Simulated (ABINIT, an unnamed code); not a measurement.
Two runs on MgH2 (P4_2/mnm).

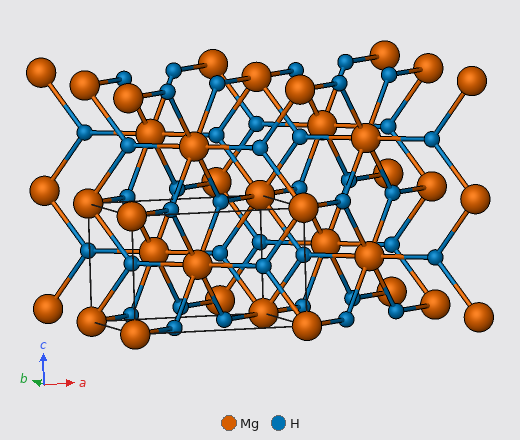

The structure (magnesium orange, hydrogen blue). 2×2×2 cells are drawn. Some periodic images of atoms are drawn too.

```
Mg H
1.0
     4.51680    0.00000    0.00000
     0.00000    4.51680    0.00000
     0.00000    0.00000    3.02050
Mg H
2 4
Direct
  0.00000 0.00000 0.00000
  0.50000 0.50000 0.50000
  0.30600 0.30600 0.00000
  0.19400 0.80600 0.50000
  0.69400 0.69400 0.00000
  0.80600 0.19400 0.50000
```

The cell and positions come from the Crystallography Open Database and are kept as given unless a step says otherwise.

The first (ABINIT, G0W0 on PBE, norm-conserving files, 4×4×4 mesh, 173 bands, screening to 176.9 eV, Godby-Needs plasmon pole) moved the gap on the mesh from 3.90 eV to 5.94 eV.

**Question.** What gap does the second give (unnamed code, G0W0 on PBE, PAW, 4×4×4 mesh, 173 bands, screening to 176.87 eV, contour deformation)?

5.95 eV, that is +0.01 eV from the first. These two treatments agree here; that need not hold for other pole counts or grids.

A denser mesh or path gives a starting gap of 3.76 eV: the GW mesh misses a band edge, so its gaps are not the fundamental one.

The 4×4×4 mesh is coarse for this cell (its supercell is 12 Å along the shortest edge). The RPA ε∞ on it, from the PBE start, is 3.65; such meshes misread the long-range screening, most where the gap is narrow.

Measured cost of this study's runs, whether or not they are used above (PBE, MgH2, 6 atoms), on shared hosts:

| program | run | k-mesh | cutoff | bands | empty bands | screening cutoff | frequencies | hardware | wall time |
| --- | --- | --- | --- | --- | --- | --- | --- | --- | --- |
| unnamed code | G0W0 | 4×4×4 | 420 eV | – | 161 | 176.9 eV | contour deformation | 4 threads of Arm Neoverse V1 | 33 s |

Each time is that of one step. Some steps read the files of earlier runs, which need not all be listed here.

[Paths, hosts, dates, memory and timing lines, banners, echoed tables and standing remarks are left out of the program output.]

[Logs are printed without paths, hosts, clocks, repeated set-up lines and the standing remarks that a program may print on its own settings, such as how far it seeks lower states.]

[Runs of the session that timed out or met a known fault of the program may be left out.]

[Hosts, paths, dates, database ids (printed as entryN), source tags and the programs' standing remarks are cut or masked in the printed files.]

[G0W0 gaps are taken among the corrected bands and points alone; a level outside them can change the order at an edge.]

[Where the unnamed code stands beside ABINIT at settings called matched, ABINIT's density can come from a denser mesh and the files from another edition; pairs whose starting gaps differed by over 0.03 eV were left out, so agreement reads better than it is.]
